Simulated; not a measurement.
# Th2TeN2: band edges against volume, part 3 of 4

How does the volume move the gap of Th2TeN2?

DFT PBEsol, scalar-relativistic, plane waves, PAW.

So far, gap on the ground-state mesh (eV): step 2 (run at the given cell) 1.57; step 3 (effective masses) 1.57; step 6 (effective masses, V/V0 1.05) 1.65.

## (8) Bands over the whole zone, V/V0 1.025

Input file input.yaml:

```yaml
crystal:
  lattice:
    - [-2.0525336853, 2.0525336853, 6.6334361689]
    - [2.0525336853, -2.0525336853, 6.6334361689]
    - [2.0525336853, 2.0525336853, -6.6334361689]
  atoms:
    - { symbol: Th, position: [0.3355027839, 0.3355027839, 0.0] }
    - { symbol: Th, position: [0.6644972161, 0.6644972161, 0.0] }
    - { symbol: Te, position: [0.0, 0.0, 0.0] }
    - { symbol: "N", position: [0.25, 0.75, 0.5] }
    - { symbol: "N", position: [0.75, 0.25, 0.5] }
kpoints:
  mp_grid: { grid: [10, 10, 10] }
  band_path:
    path:
      - [[0.0, 0.0, 0.0], [0.0, 0.0, 0.5], [0.25, 0.25, 0.25], [0.0, 0.5, 0.0], [0.0, 0.0, 0.0], [0.5, 0.5, -0.5], [0.27393555, 0.72606445, -0.27393555]]
      - [[-0.27393555, 0.27393555, 0.27393555], [0.0, 0.0, 0.0]]
      - [[0.0, 0.0, 0.5], [-0.04787111, 0.04787111, 0.5]]
      - [[0.5, 0.5, -0.04787111], [0.5, 0.5, -0.5]]
    npoints: 8
hamiltonian:
  xc: pbesol
scf:
  occupations: { method: gaussian, width: 0.01 }
  n_extra_bands: 11
output:
  eigenvalues: true
  boltztrap: { nscf_kmesh: [12, 12, 12] }
checkpoint:
  read: start.run
  write: ck
  compress: false
  write_wavefunctions: false
  write_every: 100000
```

Started as:

```sh
> dft run input.yaml --threads 4 --pin off --max-ram 9216MiB --backend cpu --events-out ev --progress --plain --runs-dir out
```

Numbers of over 12 decimals in the logs are rounded to 6 here.

Log:

```text
[...]
Warning: checkpoint.read: basis.fft_grid_basis: the saved state records [[1, -1, 0], [0, 1, 0], [1, 0, 1]]; without it this run's FFT boxes would lie on [[1, 0, 1], [0, 1, 1], [0, 0, 1]]; this run lays them on the saved basis, on which the saved density and orbitals are stored
[...]
Crystal: 5 atoms, lattice volume = 111.784 Å³
Basis set: ecut = 420 eV, 2179 PW (Γ), FFT grids on a1−a2, a2, a1+a3
[...]
--- Band table (eV; the first three rows and the last of 102) ---
  k-point 0: bands = [... 21 lower, 9.9369, 11.0106, 11.8417, 11.8417, 13.4509, 14.3479, 14.3817, 14.4460, ... 7 higher]
  k-point 1: bands = [... 21 lower, 10.0554, 10.9886, 11.1360, 11.5111, 13.7023, 14.4433, 14.6438, 14.7246, ... 7 higher]
  k-point 2: bands = [... 21 lower, 10.0835, 10.2078, 10.7651, 11.1516, 13.9665, 14.5829, 14.5933, 14.7059, ... 7 higher]
  k-point 101: bands = [... 21 lower, 10.3165, 10.3165, 11.4867, 11.4867, 13.5616, 13.5992, 14.4463, 15.0012, ... 7 higher]
[key lines of the parts left out:]
SCF converged after 2 iterations
Free energy (F): -33780.020893 eV
Fermi energy:    12.646304 eV
```

Run time: 15 s. Hardware: 4 threads of Arm Neoverse V2, shared host; peak memory 0.63 GiB.

The electronic bands at the labelled points (eV, zero at the Fermi level of the run; v1 is the highest filled band, c1 the lowest empty one):

| point | v4 | v3 | v2 | v1 | c1 | c2 | c3 | c4 |
| --- | --- | --- | --- | --- | --- | --- | --- | --- |
| Γ | -2.71 | -1.64 | -0.81 | -0.81 | 0.81 | 1.70 | 1.74 | 1.80 |
| X | -2.60 | -2.04 | -1.89 | -1.88 | 1.05 | 1.60 | 1.72 | 2.23 |
| P | -2.60 | -2.12 | -1.88 | -1.88 | 1.05 | 1.71 | 1.77 | 1.77 |
| N | -2.88 | -2.50 | -2.31 | -1.11 | 1.50 | 1.73 | 1.94 | 2.18 |
| Γ | -2.71 | -1.64 | -0.81 | -0.81 | 0.81 | 1.70 | 1.74 | 1.80 |
| M | -2.33 | -2.33 | -1.16 | -1.16 | 0.92 | 0.95 | 1.80 | 2.35 |
| S | -2.88 | -2.57 | -2.23 | -1.19 | 1.70 | 1.75 | 1.93 | 2.36 |
| jump to S0 | -2.88 | -2.57 | -2.23 | -1.19 | 1.70 | 1.75 | 1.93 | 2.36 |
| Γ | -2.71 | -1.64 | -0.81 | -0.81 | 0.81 | 1.70 | 1.74 | 1.80 |
| jump to X | -2.60 | -2.04 | -1.89 | -1.88 | 1.05 | 1.60 | 1.72 | 2.23 |
| R | -2.57 | -1.99 | -1.97 | -1.81 | 1.01 | 1.60 | 1.73 | 2.23 |
| jump to G | -2.57 | -1.99 | -1.97 | -1.81 | 1.01 | 1.60 | 1.73 | 2.23 |
| M | -2.33 | -2.33 | -1.16 | -1.16 | 0.92 | 0.95 | 1.80 | 2.35 |

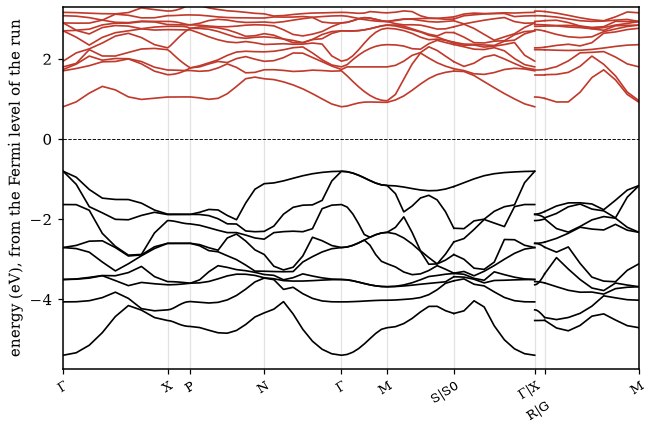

Electronic bands along the path; lines of filled and empty bands in two colours.

On this path the gap is direct, 1.61 eV, with the valence top at Γ and the conduction bottom at Γ.

## (9) Curvature at the band edges, V/V0 1.025

input.yaml, the sections that differ from step 8:

```yaml
kpoints:
  mp_grid: { grid: [10, 10, 10] }
output:
  eigenvalues: true
  eigenstates:
    kpoints:
      - [0.0, 0.0, 0.0]
      - [-0.002613367, 0.002613367, 0.002613367]
      - [0.002613367, -0.002613367, 0.002613367]
      - [0.008445953, 0.008445953, -0.008445953]
      - [0.0, 0.0, 0.003695859]
      - [-0.003695859, 0.003695859, 0.0]
      - [0.004124261, 0.00782012, -0.004124261]
      - [-0.00782012, -0.004124261, 0.00782012]
      [... 204 more points cut here ...]
# crystal, hamiltonian, scf, checkpoint: as in step 8
```

Log:

```text
[...]
Crystal: 5 atoms, lattice volume = 111.784 Å³
Basis set: ecut = 420 eV, 2179 PW (Γ), FFT grids on a1−a2, a2, a1+a3
Bands: 36, of which v1, the nominal top of the filled ones, is band 25 counted from 1 (24 counted from 0)
Symmetry: 16 space group operations
[...]
k-points: 102 of 1000
[...]
--- Band table (eV; the first three rows and the last of 102) ---
  k-point 0: bands = [... 21 lower, 9.9369, 11.0106, 11.8417, 11.8417, 13.4509, 14.3479, 14.3817, 14.4460, ... 7 higher]
  k-point 1: bands = [... 21 lower, 10.0554, 10.9886, 11.1360, 11.5111, 13.7023, 14.4433, 14.6438, 14.7246, ... 7 higher]
  k-point 2: bands = [... 21 lower, 10.0835, 10.2078, 10.7651, 11.1516, 13.9665, 14.5829, 14.5933, 14.7059, ... 7 higher]
  k-point 101: bands = [... 21 lower, 10.3165, 10.3165, 11.4867, 11.4867, 13.5616, 13.5992, 14.4463, 15.0012, ... 7 higher]
[key lines of the parts left out:]
SCF converged after 2 iterations
Free energy (F): -33780.020893 eV
Fermi energy:    12.646304 eV
```

The job ended after 15 s (4 threads; peak memory 0.67 GiB).

Principal masses from central differences at 0.008 and 0.03 1/Å; none where several bands meet, where no mass tensor could be fitted or where the gap at the point is too small for a parabola. Band extrema:

| band | point | k1 | k2 | k3 | valleys in the zone | degeneracy | E - E_VBM (eV) | direct gap there (eV) | m1 (m_e) | m2 (m_e) | m3 (m_e) | DOS mass of one valley (m_e) | conductivity mass (m_e) | non-parabolicity (1/eV) |
| --- | --- | --- | --- | --- | --- | --- | --- | --- | --- | --- | --- | --- | --- | --- |
| conduction | Γ | 0 | 0 | 0 | 1 | 1 | 1.609 | 1.609 | 0.448 | 0.448 | 0.655 | 0.509 | 0.501 | - |
| conduction | M | -0.5 | -0.5 | -0.5 | 1 | 1 | 1.72 | 2.075 | 0.183 | 0.183 | 6.6 | 0.605 | 0.271 | - |
| conduction | (0.13,0.87,-0.5) | 0.1339 | -0.1343 | -0.4998 | 4 | 1 | 1.706 | 2.521 | 0.57 | 1.26 | 2.59 | 1.23 | 1.02 | - |
| valence | Γ | 0 | 0 | 0 | 1 | 2 | 0 | 1.609 | - | - | - | - | - | - |

At V/V0 = 1.025 the gap is 1.61 eV, from Γ to Γ, against 1.65 eV (Γ to Γ) at 1.05.

## (10) Another volume, V/V0 0.975

The next volume of the series.

The cell differs from the one that the last finished run ended in (a 7.241 → 7.062 Å, b 7.241 → 7.062 Å, c 7.241 → 7.062 Å, α 147.1 → 146.6°, β 147.1 → 146.6°, γ 47.3 → 48.0°).

Input file input.yaml:

```yaml
crystal:
  lattice:
    - [-2.0297479262, 2.0297479262, 6.4523167424]
    - [2.0297479262, -2.0297479262, 6.4523167424]
    - [2.0297479262, 2.0297479262, -6.4523167424]
  atoms:
    - { symbol: Th, position: [0.3368163338, 0.3368163338, 0.0] }
    - { symbol: Th, position: [0.6631836662, 0.6631836662, 0.0] }
    - { symbol: Te, position: [0.0, 0.0, 0.0] }
    - { symbol: "N", position: [0.25, 0.75, 0.5] }
    - { symbol: "N", position: [0.75, 0.25, 0.5] }
kpoints:
  mp_grid: { grid: [10, 10, 10] }
hamiltonian:
  xc: pbesol
scf:
  occupations: { method: gaussian, width: 0.02 }
output:
  forces: true
  stress: true
  eigenvalues: true
relax:
  adjacent_minimum: "off"
  f_tol: 0.001
  max_steps: 60
  cell: { stress_tol: 0.02, fix: [volume] }
```

Log:

```text
[...]
Crystal: 5 atoms, lattice volume = 106.331 Å³
Basis set: ecut = 420 eV, 2113 PW (Γ), FFT grids on a1+a3, a2+a3, a3, exchange–correlation on 60×60×96 points (8 copies of the dense FFT grid, shifted against one another)
Bands: 30, of which v1, the nominal top of the filled ones, is band 25 counted from 1 (24 counted from 0)
Symmetry: 16 space group operations
[...]
cell:  # Å, volume = 106.3310 Å³
    - [-2.029511, 2.029511, 6.453825]
    - [2.029511, -2.029511, 6.453825]
    - [2.029511, 2.029511, -6.453825]
  atoms:
    - { symbol: Th, position: [0.338200, 0.338200, 0] }
    - { symbol: Th, position: [0.661800, 0.661800, 0] }
    - { symbol: Te, position: [0, 0, 0] }
    - { symbol: N, position: [0.25, 0.750000, 0.500000] }
    - { symbol: N, position: [0.750000, 0.25, 0.500000] }
[key lines of the parts left out:]
SCF converged after 5 iterations
Free energy (F): -33780.085133 eV
Fermi energy:    13.374758 eV
P = ⅓ Tr σ = 0.0564 GPa (0.564 kbar)
```

Run time: 35 s. Hardware: 4 threads; peak memory 0.64 GiB; 2.2 min of CPU time.

The steps of the relaxation:

| step | energy less that of the first step (eV) | largest force component (eV/Å) | pressure (GPa) | volume (Å³) |
| --- | --- | --- | --- | --- |
| 1 | 0.0000 | 0.5070 | 1.13 | 106.33 |
| 2 | 0.0652 | 1.4284 | -2.81 | 106.33 |
| 3 | -0.0090 | 0.0105 | 0.01 | 106.33 |
| 4 | -0.0090 | 0.0008 | 0.06 | 106.33 |
| 5* | -0.0090 | 0.0008 | 0.06 | 106.33 |

Relaxation steps marked * repeat the geometry before them on a plane-wave basis chosen anew for their cell, so energy and pressure can jump there. Relaxation step 2 was tried and not accepted.

The run keeps the 16 symmetry operations that it works with, so distortions that break them were not tested.

| conventional cell, symmetrised | before | after | change |
| --- | --- | --- | --- |
| a (Å) | 4.059 | 4.059 | -0.0 % |
| b (Å) | 4.059 | 4.059 | -0.0 % |
| c (Å) | 12.905 | 12.908 | +0.0 % |
| volume (Å³/atom) | 21.27 | 21.27 | -0.0 % |

The atoms that moved most (Å, as changes of fractional coordinates times the final cell):

| atom | dx | dy | dz | length |
| --- | --- | --- | --- | --- |
| Th2 | 0.000 | 0.000 | -0.018 | 0.018 |
| Th1 | 0.000 | 0.000 | 0.018 | 0.018 |

Final coordinates:

```xyz
5
Lattice="-2.0295 2.0295 6.4538 2.0295 -2.0295 6.4538 2.0295 2.0295 -6.4538" Properties=species:S:1:pos:R:3 pbc="T T T"
Th    0.0000    0.0000    4.3654
Th    0.0000    0.0000    8.5423
Te    0.0000    0.0000    0.0000
N     2.0295    0.0000    3.2269
N     0.0000    2.0295    3.2269
```

The relaxation ends with a largest force component of 8.5e-4 eV/Å.

## (11) Bands over the whole zone, V/V0 0.975

Input file input.yaml:

```yaml
crystal:
  lattice:
    - [-2.0295107241, 2.0295107241, 6.4538250787]
    - [2.0295107241, -2.0295107241, 6.4538250787]
    - [2.0295107241, 2.0295107241, -6.4538250787]
  atoms:
    - { symbol: Th, position: [0.3382000354, 0.3382000354, 0.0] }
    - { symbol: Th, position: [0.6617999646, 0.6617999646, 0.0] }
    - { symbol: Te, position: [0.0, 0.0, 0.0] }
    - { symbol: "N", position: [0.25, 0.75, 0.5] }
    - { symbol: "N", position: [0.75, 0.25, 0.5] }
kpoints:
  mp_grid: { grid: [10, 10, 10] }
  band_path:
    path:
      - [[0.0, 0.0, 0.0], [0.0, 0.0, 0.5], [0.25, 0.25, 0.25], [0.0, 0.5, 0.0], [0.0, 0.0, 0.0], [0.5, 0.5, -0.5], [0.27472227, 0.72527773, -0.27472227]]
      - [[-0.27472227, 0.27472227, 0.27472227], [0.0, 0.0, 0.0]]
      - [[0.0, 0.0, 0.5], [-0.04944454, 0.04944454, 0.5]]
      - [[0.5, 0.5, -0.04944454], [0.5, 0.5, -0.5]]
    npoints: 8
hamiltonian:
  xc: pbesol
scf:
  occupations: { method: gaussian, width: 0.01 }
  n_extra_bands: 11
output:
  eigenvalues: true
  boltztrap: { nscf_kmesh: [12, 12, 12] }
checkpoint:
  read: start.run
  write: ck
  compress: false
  write_wavefunctions: false
  write_every: 100000
```

Log:

```text
[...]
Crystal: 5 atoms, lattice volume = 106.331 Å³
Basis set: ecut = 420 eV, 2113 PW (Γ), FFT grids on a1+a3, a2+a3, a3
Bands: 36, of which v1, the nominal top of the filled ones, is band 25 counted from 1 (24 counted from 0)
Symmetry: 16 space group operations
[...]
k-points: 102 of 1000
[...]
--- Band table (eV; the first three rows and the last of 102) ---
  k-point 0: bands = [... 21 lower, 10.6195, 11.8753, 12.6196, 12.6196, 14.1297, 15.0397, 15.2178, 15.3807, ... 7 higher]
  k-point 1: bands = [... 21 lower, 10.7204, 11.8363, 11.8806, 12.2857, 14.4034, 15.2908, 15.4854, 15.5852, ... 7 higher]
  k-point 2: bands = [... 21 lower, 10.6947, 10.8444, 11.5557, 11.9810, 14.6716, 15.3798, 15.4703, 15.5962, ... 7 higher]
  k-point 101: bands = [... 21 lower, 11.1296, 11.1296, 12.1730, 12.1730, 14.2280, 14.2774, 15.3813, 15.8867, ... 7 higher]
[key lines of the parts left out:]
SCF converged after 2 iterations
Free energy (F): -33780.085134 eV
Fermi energy:    13.374691 eV
```

It took 13 s on 4 threads; peak memory 0.61 GiB; 52 s of CPU time.

## (12) Effective masses, V/V0 0.975

input.yaml, the sections that differ from step 11:

```yaml
kpoints:
  mp_grid: { grid: [10, 10, 10] }
output:
  eigenvalues: true
  eigenstates:
    kpoints:
      - [0.0, 0.0, 0.0]
      - [-0.002584053, 0.002584053, 0.002584053]
      - [0.002584053, -0.002584053, 0.002584053]
      - [0.008217265, 0.008217265, -0.008217265]
      - [0.0, 0.0, 0.003654403]
      - [-0.003654403, 0.003654403, 0.0]
      - [0.003983282, 0.007637686, -0.003983282]
      - [-0.007637686, -0.003983282, 0.007637686]
      [... 204 more points cut here ...]
# crystal, hamiltonian, scf, checkpoint: as in step 11
```

Log:

```text
[...]
Crystal: 5 atoms, lattice volume = 106.331 Å³
Basis set: ecut = 420 eV, 2113 PW (Γ), FFT grids on a1+a3, a2+a3, a3
Bands: 36, of which v1, the nominal top of the filled ones, is band 25 counted from 1 (24 counted from 0)
Symmetry: 16 space group operations
[...]
k-points: 102 of 1000
[...]
--- Band table (eV; the first three rows and the last of 102) ---
  k-point 0: bands = [... 21 lower, 10.6195, 11.8753, 12.6196, 12.6196, 14.1297, 15.0397, 15.2178, 15.3807, ... 7 higher]
  k-point 1: bands = [... 21 lower, 10.7204, 11.8363, 11.8806, 12.2857, 14.4034, 15.2908, 15.4854, 15.5852, ... 7 higher]
  k-point 2: bands = [... 21 lower, 10.6947, 10.8444, 11.5557, 11.9810, 14.6716, 15.3798, 15.4703, 15.5962, ... 7 higher]
  k-point 101: bands = [... 21 lower, 11.1296, 11.1296, 12.1730, 12.1730, 14.2280, 14.2774, 15.3813, 15.8867, ... 7 higher]
[key lines of the parts left out:]
SCF converged after 2 iterations
Free energy (F): -33780.085134 eV
Fermi energy:    13.374691 eV
```

It took 14 s on 4 threads; peak memory 0.66 GiB.

Principal masses from central differences at 0.008 and 0.03 1/Å; none where several bands meet, where no mass tensor could be fitted or where the gap at the point is too small for a parabola. Band extrema:

| band | point | k1 | k2 | k3 | valleys in the zone | degeneracy | E - E_VBM (eV) | direct gap there (eV) | m1 (m_e) | m2 (m_e) | m3 (m_e) | DOS mass of one valley (m_e) | conductivity mass (m_e) | non-parabolicity (1/eV) |
| --- | --- | --- | --- | --- | --- | --- | --- | --- | --- | --- | --- | --- | --- | --- |
| conduction | Γ | 0 | 0 | 0 | 1 | 1 | 1.51 | 1.51 | 0.427 | 0.427 | 0.629 | 0.486 | 0.478 | - |
| conduction | M | -0.5 | -0.5 | -0.5 | 1 | 1 | 1.608 | 2.055 | 0.298 | 0.298 | 0.776 | 0.409 | 0.374 | - |
| conduction | (0.15,0.85,-0.5) | 0.1479 | -0.1479 | -0.5 | 4 | 1 | 1.676 | 2.402 | 0.477 | 1.06 | 2.5 | 1.08 | 0.871 | - |
| valence | Γ | 0 | 0 | 0 | 1 | 2 | 0 | 1.51 | - | - | - | - | - | - |

At V/V0 = 0.975 the gap is 1.51 eV, from Γ to Γ, against 1.61 eV (Γ to Γ) at 1.025.

## (13) Another volume, V/V0 0.95

The next volume of the series.

The cell differs from the one that the last finished run ended in (a 7.063 → 7.001 Å, b 7.063 → 7.001 Å, c 7.063 → 7.001 Å).

Input file input.yaml:

```yaml
crystal:
  lattice:
    - [-2.0122492285, 2.0122492285, 6.3966905542]
    - [2.0122492285, -2.0122492285, 6.3966905542]
    - [2.0122492285, 2.0122492285, -6.3966905542]
  atoms:
    - { symbol: Th, position: [0.3368163338, 0.3368163338, 0.0] }
    - { symbol: Th, position: [0.6631836662, 0.6631836662, 0.0] }
    - { symbol: Te, position: [0.0, 0.0, 0.0] }
    - { symbol: "N", position: [0.25, 0.75, 0.5] }
    - { symbol: "N", position: [0.75, 0.25, 0.5] }
kpoints:
  mp_grid: { grid: [10, 10, 10] }
hamiltonian:
  xc: pbesol
scf:
  occupations: { method: gaussian, width: 0.02 }
output:
  forces: true
  stress: true
  eigenvalues: true
  write_density: true
  write_potential: true
  elf: true
  volumetric_format: npy
relax:
  adjacent_minimum: "off"
  f_tol: 0.001
  max_steps: 60
  cell: { stress_tol: 0.02, fix: [volume] }
```

Log:

```text
[...]
Crystal: 5 atoms, lattice volume = 103.605 Å³
Basis set: ecut = 420 eV, 2009 PW (Γ), FFT grids on a1−a2, a2, a1+a3, exchange–correlation on 80×96×54 points (8 copies of the dense FFT grid, shifted against one another)
Bands: 30, of which v1, the nominal top of the filled ones, is band 25 counted from 1 (24 counted from 0)
Symmetry: 16 space group operations
[...]
cell:  # Å, volume = 103.6046 Å³
    - [-2.017677, 2.017677, 6.362319]
    - [2.017677, -2.017677, 6.362319]
    - [2.017677, 2.017677, -6.362319]
  atoms:
    - { symbol: Th, position: [0.339590, 0.339590, 0] }
    - { symbol: Th, position: [0.660410, 0.660410, 0] }
    - { symbol: Te, position: [-2.1652888530629487e-19, -2.1652888530629572e-19, 0] }
    - { symbol: N, position: [0.250000, 0.75, 0.5] }
    - { symbol: N, position: [0.75, 0.250000, 0.5] }
[key lines of the parts left out:]
SCF converged after 5 iterations
Free energy (F): -33780.065302 eV
Fermi energy:    13.775023 eV
P = ⅓ Tr σ = 2.3289 GPa (23.289 kbar)
```

Elapsed: 48 s, on 4 threads; peak memory 0.63 GiB; 3.1 min of CPU time.

[end of part 3 of 4]

[Launcher and loader lines and one remark on files are left out of these logs.]

[Logs are printed without paths, hosts, clocks, repeated set-up lines and the standing remarks that a program may print on its own settings, such as how far it seeks lower states.]

[Hosts, paths, dates, database ids (printed as entryN), source tags and the programs' standing remarks are cut or masked in the printed files.]
